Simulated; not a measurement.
Single-point calculation of ZrH₂O₂F₂

The run: single-point calculation of ZrH₂O₂F₂, multiplicity 3. Method and program: UKS B2GP-PLYP/def2-SVPD.

The geometry comes from this level: PBE0-D4/def2-TZVP.

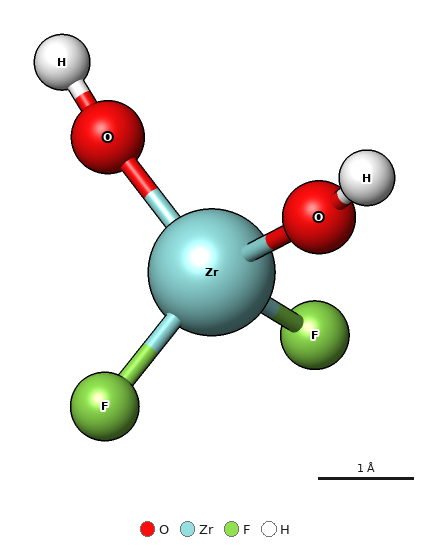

Fig. 1: The structure as given in the input (ball-and-stick view, seen at a tilt). Sticks mark near contacts. Bond lengths as drawn: F–Zr 1.91 Å, H–O 0.95 Å and O–Zr 1.91 Å.

The input:
```yaml
crystal:
  periodic: [false, false, false]
  atoms:
    - {symbol: O, position_ang: [-1.314718, -0.903331, -0.550829]}
    - {symbol: Zr, position_ang: [0.409873, -0.238983, -0.070268]}
    - {symbol: O, position_ang: [0.301037, 1.494142, 0.724001]}
    - {symbol: F, position_ang: [1.219789, -1.445857, 1.172839]}
    - {symbol: F, position_ang: [1.500200, -0.139958, -1.638463]}
    - {symbol: H, position_ang: [-2.224369, -1.112879, -0.738470]}
    - {symbol: H, position_ang: [0.108188, 2.346866, 1.101190]}
basis:
  gaussian: {orbitals: def2-SVPD}
magnetization: {spin_polarized: true, initial_magnetization: 2}
hamiltonian: {xc: {name: B2GP-PLYP}}
```

Run on 4 threads of Arm Neoverse V1, 23 GiB of memory available, shared host.

Run as:
```bash
dft run in.yaml --threads 4 --pin off --events-out ev --progress --plain --max-ram 10444MiB
```

Output:
```
Functional definition: B2GP-PLYP
  name "B2GP-PLYP"
  cite "Karton, Tarnopolsky, Lamère, Schatz & Martin, J. Phys. Chem. A 112, 12868 (2008) doi:10.1021/jp801805p"
  cite "Becke, Phys. Rev. A 38, 3098 (1988) doi:10.1103/PhysRevA.38.3098"
  cite "Lee, Yang & Parr, Phys. Rev. B 37, 785 (1988) doi:10.1103/PhysRevB.37.785"
  parameter a = 0.65
  parameter c = 0.36
  exchange = (1 - a)*b88_x + a*exact_x
  correlation = (1 - c)*lyp_c + c*(mp2_os + mp2_ss)
1361 factors; integrals over basis functions are off by at most 9.7e-4 eV
mean field evaluation 1: about -10801.9663 eV, gradient 4.4e1 eV
mean field evaluation 2: about -10802.0281 eV, gradient 4.4e1 eV
mean field evaluation 4: about -10809.1984 eV, gradient 5.4e0 eV
mean field evaluation 8: about -10809.4114 eV, gradient 7.5e-1 eV
mean field evaluation 16: about -10810.1314 eV, gradient 2.4e-1 eV
mean field evaluation 32: about -10810.1415 eV, gradient 3.8e-3 eV
mean field evaluation 64: about -10810.1363 eV, gradient 1.1e0 eV
mean field evaluation 96: about -10810.1969 eV, gradient 4.8e-1 eV
mean field evaluation 128: about -10810.1971 eV, gradient 1.3e-2 eV
mean field evaluation 160: about -10810.1971 eV, gradient 3.1e-2 eV
mean field -10810.19841337 eV, -397.2674642756 hartree, gradient 2.1e-8 eV, S^2 2.006327; 12 other end points of the search recorded, 0 dependent functions left out
4 core orbitals not correlated: weight in the atoms' cores, before any rotation towards them, 1.000 or more for the frozen orbitals, at most 0.000 for the correlated occupied ones
reference -10810.19855736 eV, -397.2674695671 hartree; 21, 19 occupied and 117, 119 virtual orbitals, 1361 factors
second order -31.59528437 eV of doubles, -0.00000000 eV of singles
Total energy: -10821.57285973 eV, -397.6854674696 hartree
```

Summary:

| quantity | value |
| --- | --- |
| outcome | converged |
| total energy | −10821.5729 eV |
| mean-field energy | −10810.1986 eV |
| ⟨S²⟩ | 2.006 |
| SCF solution under orbital rotations | stable |
| wall time | 95 s (CPU time 6.2 min) |
| peak memory | 0.62 GiB |
